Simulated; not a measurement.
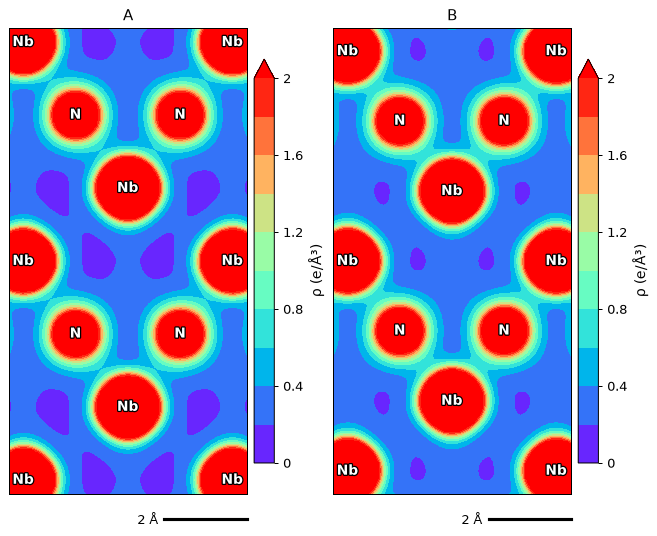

NbN. The valence charge density (pseudo) of two cells that differ in size and shape, on the (110) plane of each (indices in the axes of the calculation cell), at one length scale and on one colour scale; one has 9.4 and the other 10.3 Å³ an atom.

All numbers below come from DFT PBE, scalar-relativistic, plane waves, PAW.

Core electrons are frozen (PAW), and the valence fields are smoothed inside the atomic spheres.

The larger cell:

```yaml
crystal:
  lattice:
    - [3.06371, 0.00000, 0.00000]
    - [-1.53185, 2.65325, 0.00000]
    - [0.00000, 0.00000, 5.06890]
  atoms:
    - { symbol: Nb, position: [0.33333, 0.66667, 0.25000] }
    - { symbol: Nb, position: [0.66667, 0.33333, 0.75000] }
    - { symbol: N, position: [0.00000, 0.00000, 0.00000] }
    - { symbol: N, position: [0.00000, 0.00000, 0.50000] }
```

The smaller cell: a = 2.937 Å, b = 2.937 Å, c = 5.058 Å, α = 90.00°, β = 90.00°, γ = 120.00°.

**Which is the denser cell? Describe the effect of the change.**

Panel B is the smaller cell, by 8 % in volume. From the larger cell to the smaller, Nb–N goes from 2.18 to 2.12 Å, and the density at its midpoint from 0.61 to 0.69 e/Å³; the pressure goes from 16 to 54 GPa.

PAW datasets: the set soft_1.

Of two timed runs behind this (PBE single point; inputs of 4 atoms), the shorter took 16 s of wall time and the longer 17 s, on 2 threads of Arm Neoverse N1. Launch command: `dft run input.yaml --threads 2 --pin off --max-ram 4096MiB --backend cpu --events-out ev --progress --plain --runs-dir out`. The hosts were shared, and the program was a development build.
